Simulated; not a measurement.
# Which transitions make the dielectric constant of KCl?

Sylvite (KCl), cubic, space group Fm3̄m (No. 225), a = 6.243 Å. The run used PBEsol, for independent particles, on a mesh of 10 × 10 × 10 k-points with the bands interpolated in between, with Gaussian lines of 0.17 eV full width.

By the Kramers–Kronig relation, ε₂ at all energies fixes ε₁ at zero, which with the ions held still is ε∞.

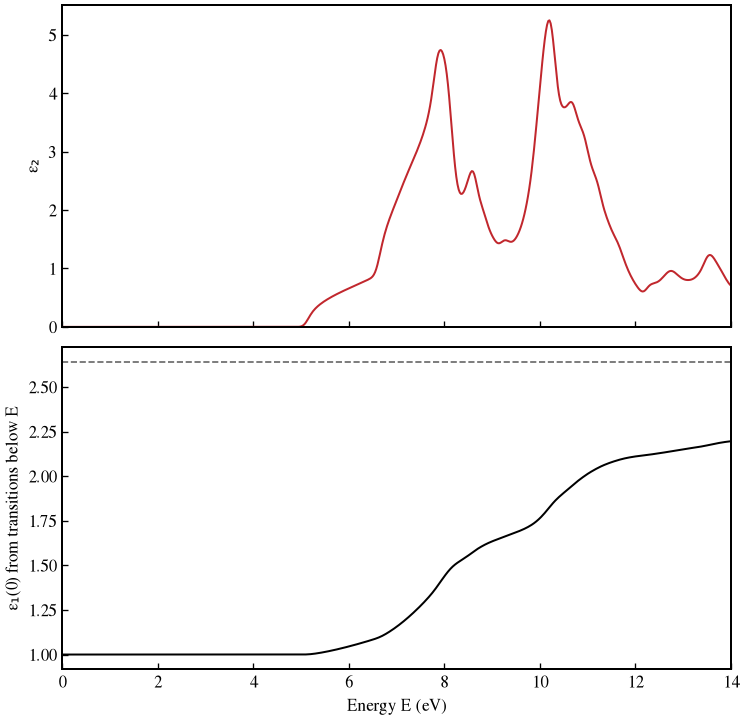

The lower curve adds up the transitions by ε₁(0) = 1 + (2/π) ∫ ε₂(E)/E dE, from zero to the energy on the axis. The dashed line marks where the run's own curve of ε₁ starts, 2.64. Half of what exceeds 1 is reached at 10.2 eV; transitions above 12 eV add 0.53. The integral ends at 2.20; the missing 0.44 belongs to transitions beyond the plot. Weighted with E instead of 1/E, the same integral counts electrons: up to 14 eV it comes to 4.5 electrons for each KCl.

Without local fields ε∞ as a rule comes out larger than with them. No excitons are included, and in a crystal with so wide a gap they dominate the measured onset. Since PBEsol tends to underestimate gaps, a measured ε∞ is probably lower.

Values given without a source come from calculations.

Cost of the run (SCF, optical response and bands, PBEsol, KCl, 2 atoms, k-mesh 6×6×6, cutoff 420 eV, dense mesh 10×10×10): 4.2 s of wall time on 4 threads of Arm Neoverse V2, shared host.
